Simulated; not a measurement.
**A series of single points on Hf₂N**

System: Hf₂N (Pnnm, 6 atoms in the cell).
Method: DFT PBE, scalar-relativistic, plane waves, PAW, PAW set soft_1, no spin polarisation.

The 5 runs differ only in the geometry, by a strain of the cell at fixed fractional positions. Against run 3, the strain is εxx = η. The structure derives from a Materials Project entry.

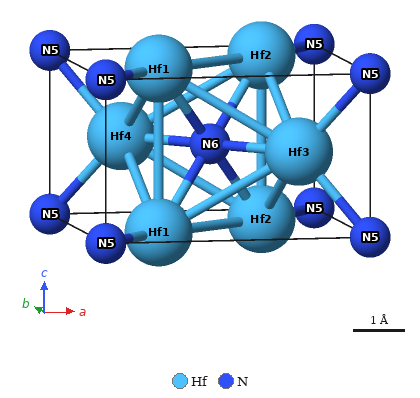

Figure 1. The structure of run 3 (ball-and-stick view of the cell of the calculation, seen slightly off an axis; atoms are numbered from 1 in the order of the input).

### Input of run 3
```yaml
crystal:
  lattice:
    - [5.352044104, 0.0, 0.0]
    - [0.0, 5.352044104, 0.0]
    - [0.0, 0.0, 3.2619800727]
  atoms:
    - { symbol: Hf, position: [0.2680904378, 0.3225234708, 0.0] }
    - { symbol: Hf, position: [0.7319095622, 0.6774765292, 0.0] }
    - { symbol: Hf, position: [0.7680904378, 0.1774765292, 0.5] }
    - { symbol: Hf, position: [0.2319095622, 0.8225234708, 0.5] }
    - { symbol: "N", position: [0.0, 0.0, 0.0] }
    - { symbol: "N", position: [0.5, 0.5, 0.5] }
basis:
  ecutwfc: 520.0
kpoints:
  mp_grid: { grid: [8, 8, 12] }
hamiltonian:
  xc: pbe
  pseudopotentials: { kind: paw, paw: { folder: soft_1 } }
scf:
  occupations: { method: gaussian, width: 0.15 }
output:
  forces: true
  stress: true
  eigenvalues: true
```

Command:
```bash
dft run input.yaml --threads 4 --pin off --max-ram 8192MiB --backend cpu --events-out ev --progress --plain --runs-dir out
```

Run 2 differs from it as follows:
```diff
-    - [5.352044104, 0.0, 0.0]
+    - [5.1647225604, 0.0, 0.0]
```

### Results, with one run withheld

| run | strain parameter η (%) | free energy per atom, from the lowest run given (meV) | pressure (GPa) |
| --- | --- | --- | --- |
| 1 | −7.0000 | 49.11 | 15.11 |
| 2 | −3.5000 | ? | ? |
| 3 | 0.0000 | 0.00 | −0.57 |
| 4 | 3.5000 | 34.66 | −6.33 |
| 5 | 7.0000 | 98.29 | −10.93 |

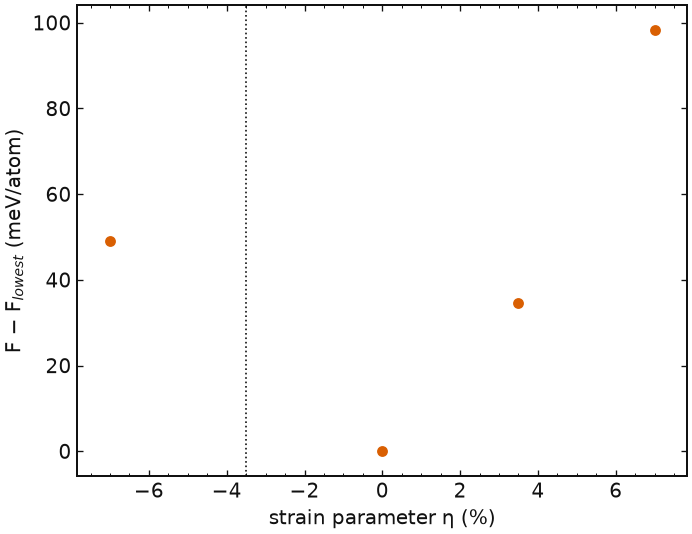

Figure 2. Free energy per atom of the runs given; the dotted line marks run 2.

Fit the runs given and predict run 2.

A quadratic polynomial in the coordinate, fitted to the 4 runs given, misses them by at most 2.29 meV per atom. With x = η − 0.8750, it reads F = 5.9938 + 6.1757 x + 1.4748 x² (meV per atom). At run 2 it gives 7.20 meV per atom, and the run itself gives 2.05. The fit has its minimum at η = −1.2187 %. So low a polynomial doesn't follow these energies more closely.

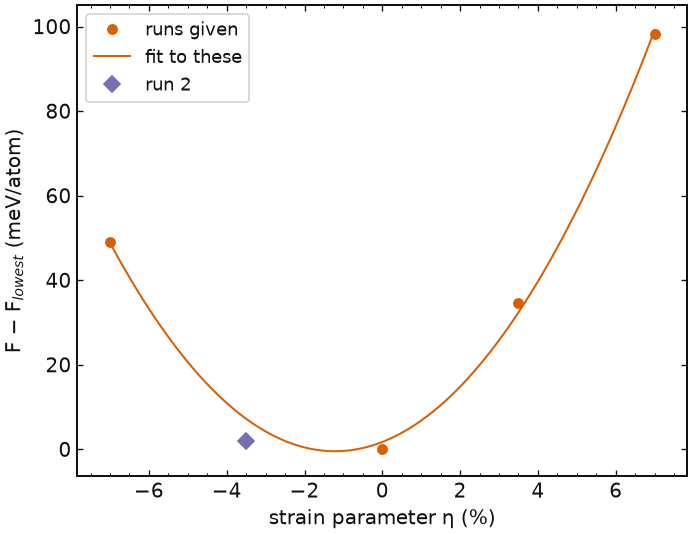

Figure 3. The fit and the withheld run.

### Output, shortened to warnings, some set-up lines, iterations and results (run 2)
```
Basis set: ecut = 520 eV, 2437 PW (Γ), exchange–correlation on 80×80×50 points (8 copies of the dense FFT grid, shifted against one another)
Symmetry: 8 space group operations
k-points: 175 of 768
Initial density: superposition of atomic densities (chi_scale 0.1, normalization cell, long waves kept (reshape's long-wave potential 0.00 eV rms))
[...]
SCF iter   1: F=—  HF=-63664.022885 eV  |F-HF|=—  |Δ(HF+E_count)|=         —  Δρ=3.97e-2  dr2=8.39e-1  ethr=3.10e-3  ⟨swp⟩=5.3  Hψ=36593  notcnv=0  defer=121
SCF iter   2: F=—  HF=-63663.989013 eV  |F-HF|=—  |Δ(HF+E_count)|=   3.39e-2  Δρ=2.30e-2  dr2=3.61e-1  ethr=7.36e-4  ⟨swp⟩=1.6  Hψ=14320  notcnv=0  defer=324
SCF iter   3: F=—  HF=-63663.997456 eV  |F-HF|=—  |Δ(HF+E_count)|=   8.44e-3  Δρ=5.94e-3  dr2=4.95e-2  ethr=3.17e-4  ⟨swp⟩=2.0  Hψ=19153  notcnv=0  defer=324
SCF iter   4: F=—  HF=-63663.953661 eV  |F-HF|=—  |Δ(HF+E_count)|=   4.38e-2  Δρ=4.03e-3  dr2=1.39e-2  ethr=4.34e-5  ⟨swp⟩=2.0  Hψ=21158  notcnv=0  defer=336
SCF iter   5: F=—  HF=-63663.951103 eV  |F-HF|=—  |Δ(HF+E_count)|=   2.56e-3  Δρ=1.62e-3  dr2=1.89e-3  ethr=1.22e-5  ⟨swp⟩=3.0  Hψ=20137  notcnv=0  defer=353
SCF iter   6: F=—  HF=-63663.950305 eV  |F-HF|=—  |Δ(HF+E_count)|=   7.98e-4  Δρ=3.95e-4  dr2=2.22e-4  ethr=1.65e-6  ⟨swp⟩=2.0  Hψ=18785  notcnv=0  defer=470
SCF iter   7: F=—  HF=-63663.950279 eV  |F-HF|=—  |Δ(HF+E_count)|=   2.63e-5  Δρ=1.49e-4  dr2=2.47e-5  ethr=1.95e-7  ⟨swp⟩=2.0  Hψ=21114  notcnv=0  defer=470
SCF iter   8: F=—  HF=-63663.950321 eV  |F-HF|=—  |Δ(HF+E_count)|=   4.25e-5  Δρ=4.01e-5  dr2=1.86e-6  ethr=2.17e-8  ⟨swp⟩=2.0  Hψ=19511  notcnv=0  defer=883
SCF iter   9: F=—  HF=-63663.950321 eV  |F-HF|=—  |Δ(HF+E_count)|=   2.38e-7  Δρ=1.09e-5  dr2=1.22e-7  ethr=1.63e-9  ⟨swp⟩=2.1  Hψ=21008  notcnv=0  defer=889
SCF iter  10: F=-63663.950321 eV  HF=-63663.950321 eV  |F-HF|=6.04e-9  |Δ(HF+E_count)|=   7.80e-8  Δρ=4.06e-6  dr2=1.20e-8  ethr=8.77e-11  ⟨swp⟩=10.7  Hψ=55123  notcnv=0
SCF 1 converged in 10 iterations: F = -63663.950321 eV  dr2 = 1.20e-8
SCF converged after 10 iterations
Free energy (F): -63663.950321 eV
Harris-Foulkes:  -63663.950321 eV  (|F-HF|=6.04e-9)
Internal energy: -63663.923627 eV  (E = F + TS)
E sigma→0 (E₀):  -63663.936974 eV
Entropy (-TS):   -0.026694 eV (-4.449 meV/atom)
Fermi energy:    19.653793 eV
--- Per-component energies (eV) ---
  E_band       = 240.406912
  E_kinetic    = 1898.120235
  E_local      = -24643.815245  (includes V_loc(G=0)·N_el)
  E_nonlocal   = 310.409158
  E_hartree    = 12067.674917
  E_xc         = -1188.607811
  E_vxc        = -1175.178444  (∫ρ·V_xc dr)
  E_paw        = -31048.843386  (= ΣΔE_a)
  E_vpaw       = -284.477296  (= ΣTr[D̂ρ^β])
  E_aug_tail   = 0.000249  (compensation charges beyond the density's cutoff)
  E_ewald      = -21058.861745
  E_smearing   = -0.026694  (= −TS)
  E_closure    = -0.000000  (closes the sum)
  Σ components = -63663.950321   (vs F -63663.950321, Δ=0.00e0)
--- Forces (eV/Å), atoms counted from 1 ---
  atom   1  Hf     0.05406985    -0.10083314     0.00000000
  atom   2  Hf    -0.05406985     0.10083314     0.00000000
  atom   3  Hf     0.05406985     0.10083314     0.00000000
  atom   4  Hf    -0.05406985    -0.10083314     0.00000000
  atom   5  N      0.00000000     0.00000000     0.00000000
  atom   6  N      0.00000000     0.00000000     0.00000000
  max |Σ_I F_I| component: 1.39e-17 eV/Å
--- Stress (GPa, compression-positive) ---
        6.808565      -0.000000       0.000000
       -0.000000      11.001086      -0.000000
        0.000000      -0.000000       1.774099
  P = ⅓ Tr σ = 6.5279 GPa (65.279 kbar)
```

Notes: Spin–orbit coupling is left out, which matters for Hf.

Cost: 5 timed runs behind this (PBE single point; inputs of 6 atoms) took 21 to 25 s of wall time each (median 23 s), on 4 threads of Intel Xeon Platinum 8259CL (Skylake/Cascade Lake). The hosts were shared, so the times are rough. The program was a development build.
